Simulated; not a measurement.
**Ta3P (P4_2/n): relaxation for a chemical potential**

A reference phase for chemical potentials: Ta3P (P4_2/n).

Calculated with an electronic-structure code; plane-wave PAW DFT, r2SCAN; relaxation of a reference phase for chemical potentials; PAW set soft_1.

**1. The starting structure**

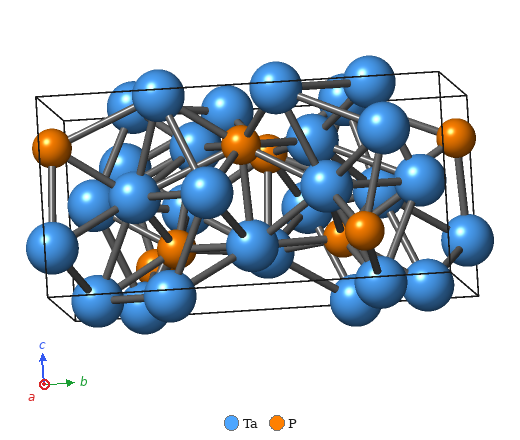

Start, viewed from a free direction; tantalum blue, phosphorus orange. Some periodic images of atoms are drawn too.

**2. Reference phase**

Lattice and positions are set free, within the symmetry that the program keeps.

r2scan/input.yaml

```yaml
crystal:
  lattice:
    - [10.1491171, 0.0, 0.0]
    - [0.0, 10.1491171, 0.0]
    - [0.0, 0.0, 5.0486932]
  atoms:
    - { symbol: Ta, position: [0.91146606, 0.40343694, 0.4822343] }
    - { symbol: Ta, position: [0.09656306, 0.41146606, 0.9822343] }
    - { symbol: Ta, position: [0.90343694, 0.58853394, 0.9822343] }
    - { symbol: Ta, position: [0.08853394, 0.59656306, 0.4822343] }
    - { symbol: Ta, position: [0.58853394, 0.09656306, 0.0177657] }
    - { symbol: Ta, position: [0.40343694, 0.08853394, 0.5177657] }
    - { symbol: Ta, position: [0.59656306, 0.91146606, 0.5177657] }
    - { symbol: Ta, position: [0.41146606, 0.90343694, 0.0177657] }
    - { symbol: Ta, position: [0.85470819, 0.00934475, 0.26188447] }
    - { symbol: Ta, position: [0.49065525, 0.35470819, 0.76188447] }
    - { symbol: Ta, position: [0.50934475, 0.64529181, 0.76188447] }
    - { symbol: Ta, position: [0.14529181, 0.99065525, 0.26188447] }
    - { symbol: Ta, position: [0.64529181, 0.49065525, 0.23811553] }
    - { symbol: Ta, position: [0.00934475, 0.14529181, 0.73811553] }
    - { symbol: Ta, position: [0.99065525, 0.85470819, 0.73811553] }
    - { symbol: Ta, position: [0.35470819, 0.50934475, 0.23811553] }
    - { symbol: Ta, position: [0.80745296, 0.29035518, 0.99242514] }
    - { symbol: Ta, position: [0.20964482, 0.30745296, 0.49242514] }
    - { symbol: Ta, position: [0.79035518, 0.69254704, 0.49242514] }
    - { symbol: Ta, position: [0.19254704, 0.70964482, 0.99242514] }
    - { symbol: Ta, position: [0.69254704, 0.20964482, 0.50757486] }
    - { symbol: Ta, position: [0.29035518, 0.19254704, 0.00757486] }
    - { symbol: Ta, position: [0.70964482, 0.80745296, 0.00757486] }
    - { symbol: Ta, position: [0.30745296, 0.79035518, 0.50757486] }
    - { symbol: P, position: [0.79259169, 0.01883751, 0.7654658] }
    - { symbol: P, position: [0.48116249, 0.29259169, 0.2654658] }
    - { symbol: P, position: [0.51883751, 0.70740831, 0.2654658] }
    - { symbol: P, position: [0.20740831, 0.98116249, 0.7654658] }
    - { symbol: P, position: [0.70740831, 0.48116249, 0.7345342] }
    - { symbol: P, position: [0.01883751, 0.20740831, 0.2345342] }
    - { symbol: P, position: [0.98116249, 0.79259169, 0.2345342] }
    - { symbol: P, position: [0.29259169, 0.51883751, 0.7345342] }
basis:
  ecutwfc: 500
  xc_grid: 2
hamiltonian:
  xc: r2scan
  pseudopotentials: { kind: paw, paw: { folder: soft_1 } }
kpoints:
  mp_grid: { grid: [4, 4, 8] }
scf:
  occupations: { method: fermi_dirac, width: 0.05 }
  max_iter: 150
output:
  forces: true
  stress: true
relax:
  f_tol: 0.01
  max_steps: 60
  cell: {}
checkpoint:
  write: "../r2scan.run"
  compress: false
  write_wavefunctions: false
  write_every: 100000
```

Command:

```
$ dft run input.yaml --threads 4 --pin off --max-ram 6594MiB --backend cpu --events-out ev --progress --plain --runs-dir out
```

Numbers of over 12 decimals in the logs are rounded to 6 here.

The log of the run:

```text
[... repeated set-up lines and file paths are left out, and long positions are rounded to six places ...]
Engine: dft, aarch64-unknown-linux-gnu
Pseudopotentials: kind: paw
Pseudopotential: Ta, paw, valence charge 13, recommended cutoff 500 eV (meta_gga), soft_1/Ta.paw
Pseudopotential: P, paw, valence charge 5, recommended cutoff 500 eV (meta_gga), soft_1/P.paw
Functional definition: r2SCAN
  parameter k0 = 0.174
  parameter k1 = 0.065
  parameter a1 = 4.9479
  exchange = r2scan_x(k0 = k0, k1 = k1, a1 = a1)
  correlation = r2scan_c
Crystal: 32 atoms, lattice volume = 520.039 Å³
Basis set: ecut = 500 eV, 13223 PW (Γ), exchange–correlation on 150×150×80 points (8 copies of the dense FFT grid, shifted against one another)
Bands: 212, of which v1, the nominal top of the filled ones, is band 176 counted from 1 (175 counted from 0)
Symmetry: 8 space group operations
Space group: P42/n (ITA 86), of the structure as read, at distance tolerance 8.0e-5 Å
k-points: 30 of 128
Non-local potential: Ta, projectors of the file, l = 0: 3, l = 1: 2, l = 2: 2, l = 3: 1
Non-local potential: P, projectors of the file, l = 0: 2, l = 1: 2, l = 2: 1
PAW form: soft (Blöchl's): semilocal exchange-correlation on the pseudo side does not see the compensation charge
PAW frozen core: Ta, regenerated for the run's functional (the file was generated under x = pbe(κ = 0.804, μ = 0.219515), c = pbe(β = 0.066725))
PAW frozen core: P, regenerated for the run's functional (the file was generated under x = pbe(κ = 0.804, μ = 0.219515), c = pbe(β = 0.066725))
PAW one-centre angular grid: Ta, 590 points (default); XC on 160 Gauss nodes
PAW one-centre angular grid: P, 302 points (default); XC on 160 Gauss nodes
Initial density: superposition of atomic densities (chi_scale 0.1, normalization cell, long waves kept (reshape's long-wave potential 0.08 eV rms))
Initial wavefunctions: pseudopotential atomic-orbital guess
Functional: x = r2scan, c = r2scan; τ floored in thin density (d = 2e-4 eV/Å³)
SCF iter   1: F=—  HF=-244782.738904 eV  |F-HF|=—  |Δ(HF+E_count)|=         —  Δρ=4.99e-2  dr2=4.69e1  dr2_τ=9.06e-1  ethr=3.10e-3  ⟨swp⟩=6.5  Hψ=25720  notcnv=0  defer=218
preconditioner: auto → Kerker (q_TF=auto, 2.556 Å⁻¹)  [metal: Δε(μ)=0.006 eV  Ē_g=6.197 eV  σ=0.050 eV  W_gap=0.03  n_scr=148 (ndim 8)  ℏωp=20.6 eV  f_vac=0.000  D(μ)=15.33/eV (n_scr^D=102)]
SCF iter   2: F=—  HF=-244779.899339 eV  |F-HF|=—  |Δ(HF+E_count)|=    2.84e0  Δρ=3.05e-2  dr2=1.16e1  dr2_τ=4.11e-1  ethr=3.10e-3  ⟨swp⟩=2.6  Hψ=9598  notcnv=0  defer=541
SCF iter   3: F=—  HF=-244779.037176 eV  |F-HF|=—  |Δ(HF+E_count)|=   8.62e-1  Δρ=7.95e-3  dr2=1.33e0  dr2_τ=1.53e-1  ethr=3.10e-3  ⟨swp⟩=2.6  Hψ=8621  notcnv=0  defer=541
SCF iter   4: F=—  HF=-244778.915412 eV  |F-HF|=—  |Δ(HF+E_count)|=   1.22e-1  Δρ=1.72e-3  dr2=1.63e-2  dr2_τ=1.04e-3  ethr=3.77e-4  ⟨swp⟩=3.0  Hψ=9464  notcnv=0  defer=530
SCF iter   5: F=—  HF=-244778.914039 eV  |F-HF|=—  |Δ(HF+E_count)|=   1.37e-3  Δρ=4.40e-4  dr2=5.16e-3  dr2_τ=3.42e-4  ethr=4.62e-6  ⟨swp⟩=2.0  Hψ=10123  notcnv=0  defer=530
SCF iter   6: F=—  HF=-244778.913597 eV  |F-HF|=—  |Δ(HF+E_count)|=   4.42e-4  Δρ=1.22e-4  dr2=1.65e-4  dr2_τ=4.68e-5  ethr=1.47e-6  ⟨swp⟩=2.0  Hψ=7495  notcnv=0  defer=530
SCF iter   7: F=—  HF=-244778.913583 eV  |F-HF|=—  |Δ(HF+E_count)|=   1.44e-5  Δρ=4.49e-5  dr2=2.01e-5  dr2_τ=4.56e-6  ethr=4.69e-8  ⟨swp⟩=2.0  Hψ=8050  notcnv=0  defer=530
SCF iter   8: F=—  HF=-244778.912351 eV  |F-HF|=—  |Δ(HF+E_count)|=   1.23e-3  Δρ=1.32e-5  dr2=1.09e-6  dr2_τ=1.37e-7  ethr=5.70e-9  ⟨swp⟩=2.0  Hψ=7783  notcnv=0  defer=530
SCF iter   9: F=-244778.912351 eV  HF=-244778.912351 eV  |F-HF|=1.89e-9  |Δ(HF+E_count)|=   2.71e-7  Δρ=3.42e-6  dr2=7.44e-8  dr2_τ=3.08e-9  ethr=2.84e-11  ⟨swp⟩=5.0  Hψ=21268  notcnv=0
SCF 1 converged in 9 iterations: F = -244778.912351 eV  dr2 = 7.44e-8
  greatest PAW one-centre occupation: 0.999 electrons in one spin orbital (limit 2), on the Ta atom at site 7 (counted from 0), in its partial waves of l = 0
relax step   1: F+E_penalty+E_count = -244778.91235116 eV  Δ(F+E_penalty+E_count) = +0.000e0 eV  max|allowed force component| = 2.794e-2 eV/Å  Δτ_max = 0.0000 Å  P = -0.344 GPa  Ω = 520.039 Å³  (9 SCF iters, dr2 threshold 1.00e-7 eV, accepted)
[...]
relax step   2: F+E_penalty+E_count = -244778.91557031 eV  Δ(F+E_penalty+E_count) = -3.219e-3 eV  max|allowed force component| = 5.911e-2 eV/Å  Δτ_max = 0.0146 Å  P = +0.624 GPa  Ω = 517.857 Å³  energy of the carried Pulay correction = +4.418e-4 eV  (7 SCF iters, dr2 threshold 5.56e-7 eV, accepted)
relax step   3: F+E_penalty+E_count = -244778.92227141 eV  Δ(F+E_penalty+E_count) = -6.701e-3 eV  max|allowed force component| = 5.670e-2 eV/Å  Δτ_max = 0.0092 Å  P = +0.142 GPa  Ω = 519.017 Å³  energy of the carried Pulay correction = +2.067e-4 eV  (6 SCF iters, dr2 threshold 9.73e-7 eV, accepted)
relax step   4: F+E_penalty+E_count = -244778.93093093 eV  Δ(F+E_penalty+E_count) = -8.660e-3 eV  max|allowed force component| = 4.203e-2 eV/Å  Δτ_max = 0.0744 Å  P = -0.119 GPa  Ω = 519.901 Å³  energy of the carried Pulay correction = +2.787e-5 eV  (9 SCF iters, dr2 threshold 2.01e-7 eV, accepted)
[...]
relax step   7: F+E_penalty+E_count = -244778.93353203 eV  Δ(F+E_penalty+E_count) = +7.046e-5 eV  max|allowed force component| = 8.861e-4 eV/Å  Δτ_max = 0.0000 Å  P = +0.001 GPa  Ω = 519.591 Å³  stress off target by 3.96e-3 GPa  SCF on the basis re-selected at this cell (its energy is not comparable with the rows above)  (4 SCF iters)
basis re-selected at this cell: Δ(F+E_penalty+E_count) = +7.046e-5 eV, ΔP = -0.000 GPa vs the last step (what re-selecting the basis moved, of the pressure what is left beyond the Pulay correction that the steps carried, after the strain that the cell walked [...]
SCF converged after 4 iterations
Free energy (F): -244778.933532 eV
Harris-Foulkes:  -244778.933532 eV  (|F-HF|=2.91e-11)
Internal energy: -244778.801706 eV  (E = F + TS)
E sigma→0 (E₀):  -244778.867619 eV
Entropy (-TS):   -0.131826 eV (-4.120 meV/atom)
Fermi energy:    18.458394 eV
--- Per-component energies (eV) ---
  E_band       = -2623.139438
  E_kinetic    = 10060.868753
  E_local      = -13954.292291  (includes V_loc(G=0)·N_el)
  E_nonlocal   = -10.157391
  E_hartree    = 5155.969474
  E_xc         = -7904.773031
  E_vxc        = -6800.487067  (∫ρ·V_xc dr)
  E_paw        = -204517.233306  (= ΣΔE_a)
  E_vpaw       = -2567.076459  (= ΣTr[D̂ρ^β])
  E_aug_tail   = 0.001363  (compensation charges beyond the density's cutoff)
  E_vtau       = 336.065283  (kinetic-family band-sum trace: ∫τ·v_τ [+ j·A + Jᵃ·Aᵃ] dr)
  E_ewald      = -33590.301633
  E_core_change = -18.883644  (= ΣΔE_core)
  E_smearing   = -0.131826  (= −TS)
  E_closure    = 0.000000  (closes the sum)
  Σ components = -244778.933532   (vs F -244778.933532, Δ=0.00e0)
--- Forces (eV/Å), atoms counted from 1 ---
  atom   1  Ta    -0.00003553     0.00008826     0.00042454
  atom   2  Ta    -0.00008826    -0.00003553     0.00042454
  atom   3  Ta     0.00008826     0.00003553     0.00042454
  atom   4  Ta     0.00003553    -0.00008826     0.00042454
  atom   5  Ta     0.00003553    -0.00008826    -0.00042454
  atom   6  Ta     0.00008826     0.00003553    -0.00042454
  atom   7  Ta    -0.00008826    -0.00003553    -0.00042454
  atom   8  Ta    -0.00003553     0.00008826    -0.00042454
  atom   9  Ta    -0.00028276    -0.00075469    -0.00087417
  atom  10  Ta     0.00075469    -0.00028276    -0.00087417
  atom  11  Ta    -0.00075469     0.00028276    -0.00087417
  atom  12  Ta     0.00028276     0.00075469    -0.00087417
  atom  13  Ta     0.00028276     0.00075469     0.00087417
  atom  14  Ta    -0.00075469     0.00028276     0.00087417
  atom  15  Ta     0.00075469    -0.00028276     0.00087417
  atom  16  Ta    -0.00028276    -0.00075469     0.00087417
  atom  17  Ta     0.00008524    -0.00088611     0.00035059
  atom  18  Ta     0.00088611     0.00008524     0.00035059
  atom  19  Ta    -0.00088611    -0.00008524     0.00035059
  atom  20  Ta    -0.00008524     0.00088611     0.00035059
  atom  21  Ta    -0.00008524     0.00088611    -0.00035059
  atom  22  Ta    -0.00088611    -0.00008524    -0.00035059
  atom  23  Ta     0.00088611     0.00008524    -0.00035059
  atom  24  Ta     0.00008524    -0.00088611    -0.00035059
  atom  25  P     -0.00025642     0.00026323     0.00076670
  atom  26  P     -0.00026323    -0.00025642     0.00076670
  atom  27  P      0.00026323     0.00025642     0.00076670
  atom  28  P      0.00025642    -0.00026323     0.00076670
  atom  29  P      0.00025642    -0.00026323    -0.00076670
  atom  30  P      0.00026323     0.00025642    -0.00076670
  atom  31  P     -0.00026323    -0.00025642    -0.00076670
  atom  32  P     -0.00025642     0.00026323    -0.00076670
  max |Σ_I F_I| component: 6.83e-18 eV/Å
--- Stress (GPa, compression-positive) ---
        0.000008       0.000001       0.000000
       -0.000001       0.000008       0.000000
        0.000000       0.000000       0.003963
  P = ⅓ Tr σ = 0.0013 GPa (0.013 kbar)
--- Relaxed structure (6 steps of the walk, 6 accepted, 1 SCFs on fresh bases) ---
  F+E_penalty+E_count = -244778.93353203 eV   max|allowed force component| = 8.861e-4 eV/Å   (the final SCF, on the basis selected at the relaxed cell)
  cell:  # Å, volume = 519.5911 Å³
    - [10.167649, 0, 0.0]
    - [0, 10.167649, 0.0]
    - [0.0, 0.0, 5.025979]
  atoms:
    - { symbol: Ta, position: [0.909410, 0.405495, 0.491417] }
    - { symbol: Ta, position: [0.094505, 0.409410, 0.991417] }
    - { symbol: Ta, position: [0.905495, 0.590590, 0.991417] }
    - { symbol: Ta, position: [0.090590, 0.594505, 0.491417] }
    - { symbol: Ta, position: [0.590590, 0.094505, 0.008583] }
    - { symbol: Ta, position: [0.405495, 0.090590, 0.508583] }
    - { symbol: Ta, position: [0.594505, 0.909410, 0.508583] }
    - { symbol: Ta, position: [0.409410, 0.905495, 0.008583] }
    - { symbol: Ta, position: [0.854420, 0.004338, 0.255820] }
    - { symbol: Ta, position: [0.495662, 0.354420, 0.755820] }
    - { symbol: Ta, position: [0.504338, 0.645580, 0.755820] }
    - { symbol: Ta, position: [0.145580, 0.995662, 0.255820] }
    - { symbol: Ta, position: [0.645580, 0.495662, 0.244180] }
    - { symbol: Ta, position: [0.004338, 0.145580, 0.744180] }
    - { symbol: Ta, position: [0.995662, 0.854420, 0.744180] }
    - { symbol: Ta, position: [0.354420, 0.504338, 0.244180] }
    - { symbol: Ta, position: [0.803217, 0.294690, 0.996287] }
    - { symbol: Ta, position: [0.205310, 0.303217, 0.496287] }
    - { symbol: Ta, position: [0.794690, 0.696783, 0.496287] }
    - { symbol: Ta, position: [0.196783, 0.705310, 0.996287] }
    - { symbol: Ta, position: [0.696783, 0.205310, 0.503713] }
    - { symbol: Ta, position: [0.294690, 0.196783, 0.003713] }
    - { symbol: Ta, position: [0.705310, 0.803217, 0.003713] }
    - { symbol: Ta, position: [0.303217, 0.794690, 0.503713] }
    - { symbol: P, position: [0.792466, 0.009326, 0.757458] }
    - { symbol: P, position: [0.490674, 0.292466, 0.257458] }
    - { symbol: P, position: [0.509326, 0.707534, 0.257458] }
    - { symbol: P, position: [0.207534, 0.990674, 0.757458] }
    - { symbol: P, position: [0.707534, 0.490674, 0.742542] }
    - { symbol: P, position: [0.009326, 0.207534, 0.242542] }
    - { symbol: P, position: [0.990674, 0.792466, 0.242542] }
    - { symbol: P, position: [0.292466, 0.509326, 0.742542] }
```

It took 15 min on 4 threads of Arm Neoverse V1, shared host; peak memory 4.8 GiB.

Relaxation path:

| step | energy less that of the first step (eV) | largest force component (eV/Å) | pressure (GPa) | volume (Å³) |
| --- | --- | --- | --- | --- |
| 1 | 0.0000 | 0.0279 | -0.34 | 520.04 |
| 2 | -0.0032 | 0.0591 | 0.62 | 517.86 |
| 3 | -0.0099 | 0.0567 | 0.14 | 519.02 |
| 4 | -0.0186 | 0.0420 | -0.12 | 519.90 |
| 5 | -0.0210 | 0.0139 | -0.02 | 519.63 |
| 6 | -0.0213 | 0.0009 | 0.00 | 519.59 |
| 7* | -0.0212 | 0.0009 | 0.00 | 519.59 |

Relaxation steps marked * repeat the geometry before them on a plane-wave basis chosen anew for their cell, so energy and pressure can jump there.

Forces are held to the 8 operations that the run works with; a distortion that breaks them can't arise in this run.

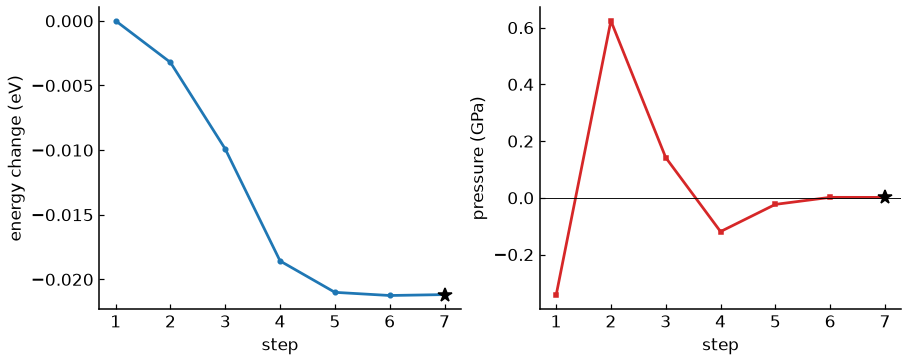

Energy and pressure along the relaxation. Stars mark steps on a basis chosen anew.

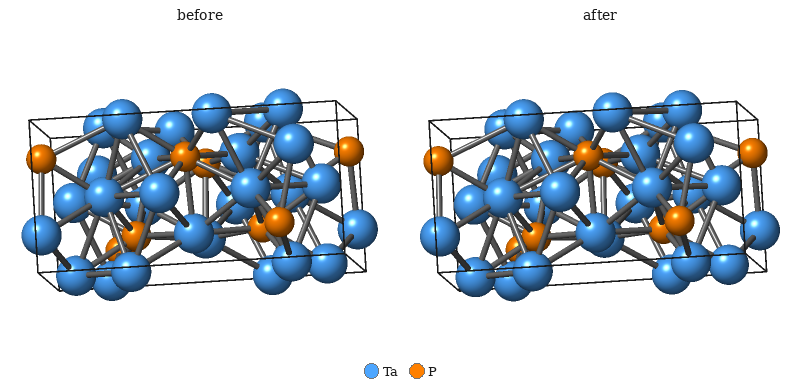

The structure before and after the relaxation, drawn at the same scale.

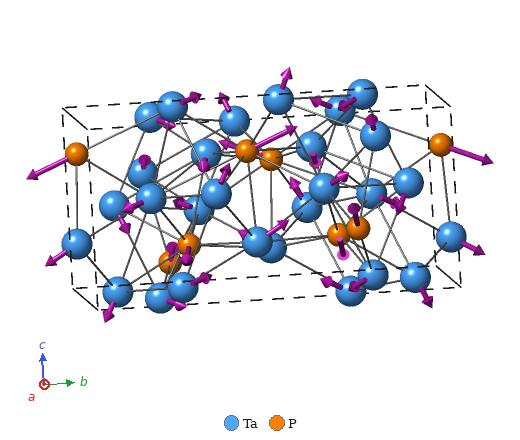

Displacements in the relaxation, exaggerated, measured against the changing cell; the longest in the cell stands for 0.10 Å. Some periodic images of atoms are drawn too.

| conventional cell, symmetrised | before | after | change |
| --- | --- | --- | --- |
| a (Å) | 10.149 | 10.168 | +0.2 % |
| b (Å) | 10.149 | 10.168 | +0.2 % |
| c (Å) | 5.049 | 5.026 | -0.4 % |
| volume (Å³/atom) | 16.25 | 16.24 | -0.1 % |

The atoms that moved most (Å, as changes of fractional coordinates times the final cell):

| atom | dx | dy | dz | length |
| --- | --- | --- | --- | --- |
| P27 | -0.097 | 0.001 | -0.040 | 0.105 |
| P25 | -0.001 | -0.097 | -0.040 | 0.105 |
| P26 | 0.097 | -0.001 | -0.040 | 0.105 |
| P30 | -0.097 | 0.001 | 0.040 | 0.105 |
| P32 | -0.001 | -0.097 | 0.040 | 0.105 |
| P29 | 0.001 | 0.097 | 0.040 | 0.105 |
| P28 | 0.001 | 0.097 | -0.040 | 0.105 |
| P31 | 0.097 | -0.001 | 0.040 | 0.105 |

The relaxed structure:

```
Ta P
1.0
    10.16765    0.00000    0.00000
     0.00000   10.16765    0.00000
     0.00000    0.00000    5.02598
Ta P
24 8
Direct
  0.90941 0.40549 0.49142
  0.09451 0.40941 0.99142
  0.90549 0.59059 0.99142
  0.09059 0.59451 0.49142
  0.59059 0.09451 0.00858
  0.40549 0.09059 0.50858
  0.59451 0.90941 0.50858
  0.40941 0.90549 0.00858
  0.85442 0.00434 0.25582
  0.49566 0.35442 0.75582
  0.50434 0.64558 0.75582
  0.14558 0.99566 0.25582
  0.64558 0.49566 0.24418
  0.00434 0.14558 0.74418
  0.99566 0.85442 0.74418
  0.35442 0.50434 0.24418
  0.80322 0.29469 0.99629
  0.20531 0.30322 0.49629
  0.79469 0.69678 0.49629
  0.19678 0.70531 0.99629
  0.69678 0.20531 0.50371
  0.29469 0.19678 0.00371
  0.70531 0.80322 0.00371
  0.30322 0.79469 0.50371
  0.79247 0.00933 0.75746
  0.49067 0.29247 0.25746
  0.50933 0.70753 0.25746
  0.20753 0.99067 0.75746
  0.70753 0.49067 0.74254
  0.00933 0.20753 0.24254
  0.99067 0.79247 0.24254
  0.29247 0.50933 0.74254
```

Numbers from this step:

* energy per atom on the program's zero: -7649.3396 eV

The relaxation ends with a largest force component of 8.9e-4 eV/Å and a pressure of 0.00 GPa.

**3. What came out**

| Property | Result |
| --- | --- |
| formation energy from Ta (bcc) and P (black phosphorus) | -0.670 eV/atom |
| volume per atom, start and end | 16.25 and 16.24 Å³ |
| cell vectors at the end, lengths | 10.168, 10.168, 5.026 Å |

The cell shrank by 0.1 % in volume. First to last step the energy falls by 0.021 eV, across changes of basis; the largest move, 0.10 Å, is that of P27 and 7 other atoms alike. The energy per atom is on the program's own zero and has a meaning only in differences between runs alike.

[Logs are printed without paths, hosts, clocks, repeated set-up lines and the standing remarks that a program may print on its own settings, such as how far it seeks lower states.]

[Elemental Th, Pa, Ac and Ra were run at their measured lattice, without relaxation.]

[Hosts, paths, dates, database ids (printed as entryN), source tags and the programs' standing remarks are cut or masked in the printed files.]
